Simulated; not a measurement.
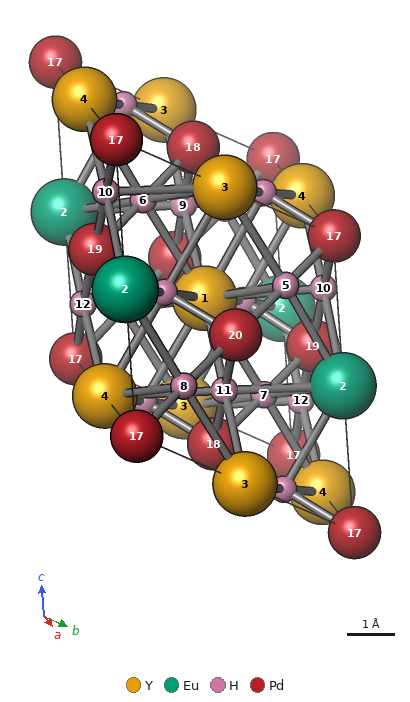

**Figure 1.** The input geometry (ball-and-stick view of the cell of the calculation, seen slightly off an axis; atoms are numbered from 1 in the order of the input). An atom can appear more than once, as a periodic image.

## Run report: EuY₃Pd₄H₁₂, single-point calculation (part 1 of 2)

System: EuY₃Pd₄H₁₂ (20 atoms in the cell).
Method: DFT PBE, scalar-relativistic, plane waves, PAW, spin-polarised.

The structure derives from an entry of the Crystallography Open Database. It belongs to a series of runs on one base structure; here: search for the state of the open shells. Figures and captions count atoms from 1; the log counts them from 0 in places.

## What the program printed
```
Warning: where an SCF of this run starts from atoms to list the orders of its open shells, Eu (site 1, from 0) starts with 6.32 μB on its 4f shell, in the place of the 6.00 μB that the deck gives it: an open f shell starts with all that it can hold by Hund's first rule. To start from spheres of the given moment, type scf.initial_density.shell_occupations: []
Eu: projections on atomic orbitals take those of the free atom [Kr 4d10] 4f7 5s2 5p6 5d0 6s2, of charge +0.00 (hamiltonian.pseudopotentials.projection_atoms); the dataset's partial waves leave at most 1.0e-3 of an orbital's norm unspanned inside its sphere
Engine: dft, aarch64-unknown-linux-gnu
Pseudopotentials: kind: paw
Pseudopotential: Y, paw, valence charge 11, recommended cutoff 420 eV (normal), Y.paw
Pseudopotential: Eu, paw, valence charge 17, recommended cutoff 420 eV (normal), Eu.paw
Pseudopotential: H, paw, valence charge 1, recommended cutoff 420 eV (normal), H.paw
Pseudopotential: Pd, paw, valence charge 18, recommended cutoff 420 eV (normal), Pd.paw
Functional definition: PBE
  parameter kappa = 0.804
  parameter beta = 0.06672455060314922
  exchange = pbe_x(kappa = kappa, mu = beta*pi^2/3)
  correlation = pbe_c(beta = beta)
Crystal: 20 atoms, lattice volume = 208.096 Å³
Basis set: ecut = 420 eV, 4093 PW (Γ), exchange–correlation on 90×90×90 points (8 copies of the dense FFT grid, shifted against one another)
Bands: 90, of which v1, the nominal top of the filled ones, is band 67 counted from 1 (66 counted from 0)
Symmetry: 1 space group operations
Space group: P1 (ITA 1), of the structure as read, at distance tolerance 5.9e-5 Å
Magnetic group: BNS 1.1 (UNI 1), of the structure as read, at distance tolerance 5.9e-5 Å
k-points: 1
Non-local potential: Y, projectors of the file, l = 0: 3, l = 1: 2, l = 2: 2, l = 3: 1
Non-local potential: Eu, projectors of the file, l = 0: 3, l = 1: 2, l = 2: 2, l = 3: 3
Non-local potential: H, projectors of the file, l = 0: 2, l = 1: 1
Non-local potential: Pd, projectors of the file, l = 0: 2, l = 1: 2, l = 2: 2, l = 3: 1
PAW form: soft (Blöchl's): semilocal exchange-correlation on the pseudo side does not see the compensation charge
PAW one-centre angular grid: Y, 590 points (default); XC on 64 Gauss nodes
PAW one-centre angular grid: Eu, 590 points (default); XC on 64 Gauss nodes
PAW one-centre angular grid: H, 110 points (default); XC on 64 Gauss nodes
PAW one-centre angular grid: Pd, 590 points (default); XC on 64 Gauss nodes
Initial density: superposition of atomic densities (chi_scale 0.1, normalization cell, long waves kept (reshape's long-wave potential 0.00 eV rms))
Starting moments: Σ|m| = 6 μB on 1 of 20 sites
Initial wavefunctions: pseudopotential atomic-orbital guess
Functional: x = pbe(κ = 0.804, μ = 0.2195149727645171), c = pbe(β = 0.06672455060314922)
SCF iter   1: F=—  HF=-48450.184051 eV  |F-HF|=—  |Δ(HF+E_count)|=         —  Δρ=1.53e-1 (↑1.53e-1 ↓1.52e-1)  dr2=3.19e2  dr2_m=1.89e-1  M=6.817 μB ∫|m|=6.968 μB  β_m=0.30  ethr=3.10e-3  ⟨swp⟩=6.5  Hψ=596  notcnv=0  defer=1
Mixer restart at iter 1: flushing history
preconditioner: auto → Resta (q_TF=auto, 2.535 Å⁻¹)  ε∞=9.4  [insulator: Δε(μ)=1.057 eV  Ē_g=7.743 eV  σ=0.050 eV  W_gap=0.76  n_scr=54 (ndim 8)  ℏωp=22.4 eV  f_vac=0.000  D(μ)=42.73/eV (n_scr^D=790)  ε∞_Penn≈9.4]
spin=Collinear: Resta preconditioning applied to the charge; magnetization (m = ρ↑ − ρ↓) channel mixes plain (no charge-response kernel on spin).
SCF iter   2: F=—  HF=-48409.271290 eV  |F-HF|=—  |Δ(HF+E_count)|=    4.09e1  Δρ=2.62e-2 (↑2.50e-2 ↓2.62e-2)  dr2=5.09e0  dr2_m=8.02e-2  M=6.863 μB ∫|m|=6.912 μB  β_m=0.31  ethr=3.10e-3  ⟨swp⟩=4.0  Hψ=455  notcnv=0  defer=30
SCF iter   3: F=—  HF=-48408.583750 eV  |F-HF|=—  |Δ(HF+E_count)|=   6.88e-1  Δρ=1.85e-2 (↑1.85e-2 ↓1.83e-2)  dr2=2.10e0  dr2_m=8.58e-2  M=7.111 μB ∫|m|=7.158 μB  β_m=0.63  ethr=3.10e-3  ⟨swp⟩=2.0  Hψ=214  notcnv=0  defer=27
SCF iter   4: F=—  HF=-48408.531614 eV  |F-HF|=—  |Δ(HF+E_count)|=   5.21e-2  Δρ=4.03e-3 (↑4.03e-3 ↓3.41e-3)  dr2=1.16e-1  dr2_m=7.21e-3  M=7.451 μB ∫|m|=7.589 μB  β_m=0.62  ethr=1.56e-3  ⟨swp⟩=2.0  Hψ=280  notcnv=0  defer=30
SCF iter   5: F=—  HF=-48408.551284 eV  |F-HF|=—  |Δ(HF+E_count)|=   1.97e-2  Δρ=7.33e-3 (↑7.33e-3 ↓2.24e-3)  dr2=1.71e-1  dr2_m=2.54e-2  M=7.591 μB ∫|m|=7.798 μB  β_m=0.76  ethr=8.69e-5  ⟨swp⟩=2.0  Hψ=306  notcnv=0  defer=30
SCF iter   6: F=—  HF=-48408.706176 eV  |F-HF|=—  |Δ(HF+E_count)|=   1.55e-1  Δρ=4.32e-3 (↑4.32e-3 ↓2.07e-3)  dr2=6.48e-2  dr2_m=9.12e-3  M=7.732 μB ∫|m|=8.090 μB  β_m=0.77  ethr=8.69e-5  ⟨swp⟩=2.0  Hψ=292  notcnv=0  defer=30
SCF iter   7: F=—  HF=-48408.766081 eV  |F-HF|=—  |Δ(HF+E_count)|=   5.99e-2  Δρ=3.36e-3 (↑2.29e-3 ↓3.36e-3)  dr2=4.34e-2  dr2_m=7.73e-3  M=7.833 μB ∫|m|=8.412 μB  β_m=0.73  ethr=4.83e-5  ⟨swp⟩=2.5  Hψ=307  notcnv=0  defer=30
SCF iter   8: F=—  HF=-48408.777240 eV  |F-HF|=—  |Δ(HF+E_count)|=   1.12e-2  Δρ=2.97e-3 (↑2.33e-3 ↓2.97e-3)  dr2=1.48e-2  dr2_m=1.04e-2  M=7.859 μB ∫|m|=8.573 μB  β_m=0.86  ethr=3.24e-5  ⟨swp⟩=3.0  Hψ=237  notcnv=0  defer=27
SCF iter   9: F=—  HF=-48408.820139 eV  |F-HF|=—  |Δ(HF+E_count)|=         —  Δρ=2.96e-3 (↑2.96e-3 ↓2.13e-3)  dr2=1.91e-2  dr2_m=1.01e-2  M=7.888 μB ∫|m|=8.852 μB  β_m=0.86  ethr=1.10e-5  ⟨swp⟩=2.0  Hψ=300  notcnv=0  defer=27
Mixer restart at iter 9: flushing history
SCF iter  10: F=—  HF=-48408.859374 eV  |F-HF|=—  |Δ(HF+E_count)|=         —  Δρ=2.61e-3 (↑2.61e-3 ↓2.29e-3)  dr2=1.14e-2  dr2_m=9.36e-3  M=7.930 μB ∫|m|=9.085 μB  β_m=0.86  ethr=1.10e-5  ⟨swp⟩=2.0  Hψ=299  notcnv=0  defer=27
Mixer restart at iter 10: flushing history
SCF iter  11: F=—  HF=-48408.885092 eV  |F-HF|=—  |Δ(HF+E_count)|=   2.57e-2  Δρ=2.22e-3 (↑2.22e-3 ↓1.80e-3)  dr2=8.83e-3  dr2_m=5.77e-3  M=7.990 μB ∫|m|=9.253 μB  β_m=0.93  ethr=8.50e-6  ⟨swp⟩=2.0  Hψ=311  notcnv=0  defer=27
SCF iter  12: F=—  HF=-48408.902433 eV  |F-HF|=—  |Δ(HF+E_count)|=   1.73e-2  Δρ=1.52e-3 (↑1.52e-3 ↓1.20e-3)  dr2=6.51e-3  dr2_m=2.32e-3  M=8.000 μB ∫|m|=9.324 μB  β_m=0.61  ethr=6.59e-6  ⟨swp⟩=2.0  Hψ=307  notcnv=0  defer=27
SCF iter  13: F=—  HF=-48408.910357 eV  |F-HF|=—  |Δ(HF+E_count)|=   7.92e-3  Δρ=7.92e-4 (↑7.92e-4 ↓4.78e-4)  dr2=1.96e-3  dr2_m=4.45e-4  M=8.000 μB ∫|m|=9.385 μB  β_m=0.98  ethr=4.86e-6  ⟨swp⟩=2.0  Hψ=307  notcnv=0  defer=27
SCF iter  14: F=—  HF=-48408.911368 eV  |F-HF|=—  |Δ(HF+E_count)|=   1.01e-3  Δρ=5.40e-4 (↑5.40e-4 ↓5.12e-4)  dr2=1.59e-3  dr2_m=2.12e-4  M=8.000 μB ∫|m|=9.376 μB  β_m=0.93  ethr=1.46e-6  ⟨swp⟩=2.0  Hψ=275  notcnv=0  defer=27
SCF iter  15: F=—  HF=-48408.911730 eV  |F-HF|=—  |Δ(HF+E_count)|=   3.62e-4  Δρ=3.40e-4 (↑3.40e-4 ↓3.05e-4)  dr2=4.64e-4  dr2_m=1.04e-4  M=8.000 μB ∫|m|=9.375 μB  β_m=0.86  ethr=1.19e-6  ⟨swp⟩=2.0  Hψ=306  notcnv=0  defer=27
SCF iter  16: F=—  HF=-48408.912041 eV  |F-HF|=—  |Δ(HF+E_count)|=   3.11e-4  Δρ=1.08e-4 (↑1.08e-4 ↓5.10e-5)  dr2=5.16e-5  dr2_m=6.23e-6  M=8.000 μB ∫|m|=9.389 μB  β_m=0.93  ethr=3.46e-7  ⟨swp⟩=2.0  Hψ=283  notcnv=0  defer=27
SCF iter  17: F=—  HF=-48408.912674 eV  |F-HF|=—  |Δ(HF+E_count)|=   6.33e-4  Δρ=7.82e-5 (↑7.82e-5 ↓5.73e-5)  dr2=2.80e-5  dr2_m=2.87e-6  M=8.000 μB ∫|m|=9.389 μB  β_m=0.80  ethr=3.85e-8  ⟨swp⟩=2.5  Hψ=278  notcnv=0  defer=27
SCF iter  18: F=—  HF=-48408.912671 eV  |F-HF|=—  |Δ(HF+E_count)|=   2.65e-6  Δρ=3.03e-5 (↑3.03e-5 ↓1.44e-5)  dr2=3.56e-6  dr2_m=4.61e-7  M=8.000 μB ∫|m|=9.388 μB  β_m=0.78  ethr=2.09e-8  ⟨swp⟩=2.0  Hψ=303  notcnv=0  defer=27
SCF iter  19: F=—  HF=-48409.553169 eV  |F-HF|=—  |Δ(HF+E_count)|=         —  Δρ=1.48e-2 (↑1.48e-2 ↓1.44e-2)  dr2=1.41e-1  dr2_m=3.57e-1  M=5.919 μB ∫|m|=8.646 μB  β_m=1.00  ethr=2.65e-9  ⟨swp⟩=2.5  Hψ=278  notcnv=0  defer=27
Mixer restart at iter 19: flushing history
SCF iter  20: F=—  HF=-48408.796627 eV  |F-HF|=—  |Δ(HF+E_count)|=   7.57e-1  Δρ=4.99e-3 (↑2.73e-3 ↓4.99e-3)  dr2=7.64e-2  dr2_m=2.25e-2  M=6.000 μB ∫|m|=8.708 μB  β_m=0.78  ethr=3.73e-5  ⟨swp⟩=3.5  Hψ=450  notcnv=0  defer=27
SCF iter  21: F=—  HF=-48408.816025 eV  |F-HF|=—  |Δ(HF+E_count)|=   1.94e-2  Δρ=2.05e-3 (↑1.79e-3 ↓2.05e-3)  dr2=1.66e-2  dr2_m=4.92e-3  M=6.000 μB ∫|m|=8.870 μB  β_m=0.89  ethr=3.73e-5  ⟨swp⟩=2.0  Hψ=321  notcnv=0  defer=27
SCF iter  22: F=—  HF=-48408.833384 eV  |F-HF|=—  |Δ(HF+E_count)|=   1.74e-2  Δρ=1.39e-3 (↑1.39e-3 ↓1.12e-3)  dr2=6.55e-3  dr2_m=1.67e-3  M=6.000 μB ∫|m|=9.025 μB  β_m=0.95  ethr=1.24e-5  ⟨swp⟩=2.0  Hψ=295  notcnv=0  defer=27
SCF iter  23: F=—  HF=-48408.839170 eV  |F-HF|=—  |Δ(HF+E_count)|=         —  Δρ=1.06e-3 (↑1.06e-3 ↓7.77e-4)  dr2=4.91e-3  dr2_m=7.24e-4  M=6.000 μB ∫|m|=9.096 μB  ethr=4.89e-6  ⟨swp⟩=2.0  Hψ=312  notcnv=0  defer=27
Mixer restart at iter 23: flushing history
SCF iter  24: F=—  HF=-48408.912672 eV  |F-HF|=—  |Δ(HF+E_count)|=         —  Δρ=1.01e-5 (↑1.01e-5 ↓6.69e-6)  dr2=4.09e-7  dr2_m=5.65e-8  M=8.000 μB ∫|m|=9.388 μB  β_m=0.95  ethr=2.65e-9  ⟨swp⟩=3.0  Hψ=471  notcnv=0  defer=27
SCF iter  25: F=—  HF=-48408.912672 eV  |F-HF|=—  |Δ(HF+E_count)|=   2.38e-8  Δρ=6.07e-6 (↑6.07e-6 ↓3.49e-6)  dr2=1.52e-7  dr2_m=1.90e-8  M=8.000 μB ∫|m|=9.388 μB  β_m=0.87  ethr=3.05e-10  ⟨swp⟩=2.0  Hψ=297  notcnv=0  defer=27
SCF iter  26: F=—  HF=-48408.912672 eV  |F-HF|=—  |Δ(HF+E_count)|=   1.77e-8  Δρ=4.34e-6 (↑4.34e-6 ↓2.43e-6)  dr2=7.98e-8  dr2_m=7.39e-9  M=8.000 μB ∫|m|=9.388 μB  β_m=0.72  ethr=1.13e-10  ⟨swp⟩=2.5  Hψ=277  notcnv=0  defer=27
SCF iter  27: F=-48408.912672 eV  HF=-48408.912672 eV  |F-HF|=1.18e-8  |Δ(HF+E_count)|=   1.03e-8  Δρ=1.78e-6 (↑1.78e-6 ↓1.09e-6)  dr2=1.54e-8  dr2_m=1.50e-9  M=8.000 μB ∫|m|=9.388 μB  ethr=5.96e-11  ⟨swp⟩=14.5  Hψ=1087  notcnv=0
SCF 1 converged in 27 iterations: F = -48408.912672 eV  dr2 = 1.54e-8
  greatest PAW one-centre occupation: 1.000 electrons in one spin orbital (limit 2), on the Eu atom at site 1 (counted from 0), in its partial waves of l = 0
SCF converged after 27 iterations
Magnetization: 8.0000 μB (71.0000 up, 63.0000 down)
Absolute magnetization: 9.4133 μB (∫|ρ↑−ρ↓|, with the PAW one-centre terms)
Spin contamination: 0.7557 ħ² per cell (⟨S²⟩ above its minimum at these occupations)
Per-site moments (μB) at R_I (Å): [(0.31555563532259195, 1.0763052946120713), (6.737434236747462, 1.0736225028858775), (-0.01649005616642897, 1.066624904503006), (-0.018118854340774163, 1.0738282023955898), (-0.0009969394976981226, 0.7654500977227178), (-0.0005716044971518428, 0.764645579853645), (-0.0010170794824664133, 0.7588308767288653), (-0.001129516893621853, 0.7585811292484922), (-0.0005922392369999357, 0.7579396024788891), (-0.0013087130408161193, 0.7471156898320268), (-0.0012688575239002407, 0.7612725865649899), (-0.0014563890131429585, 0.7686188573706625), (-0.00538171319291321, 0.7773732271264624), (-0.00521252203768141, 0.7545181541050138), (-0.005688078709367427, 0.7563987300727822), (-0.005489008692500711, 0.7642681996818744), (0.041001416833526524, 0.7471156898320268), (0.04501690982269096, 0.7612725865649899), (0.04246400683965363, 0.7588308767288653), (0.04225080773773536, 0.7563987300727822)]
Free energy (F): -48408.912672 eV
Harris-Foulkes:  -48408.912672 eV  (|F-HF|=1.18e-8)
Internal energy: -48408.912232 eV  (E = F + TS)
E sigma→0 (E₀):  -48408.912452 eV
Entropy (-TS):   -0.000441 eV (-0.022 meV/atom)
Fermi energy:    13.966396 eV
```

Timing: the PBE single point behind this (20 atoms in its input) took 2.9 s of wall time on 8 threads of Arm Neoverse V2, with a peak memory of 0.5 GiB. Command: `dft run input.yaml --threads 8 --pin off --max-ram 14336MiB --backend cpu --events-out ev --progress --plain --runs-dir out`. The host was shared, so the time is rough. The program was a development build.
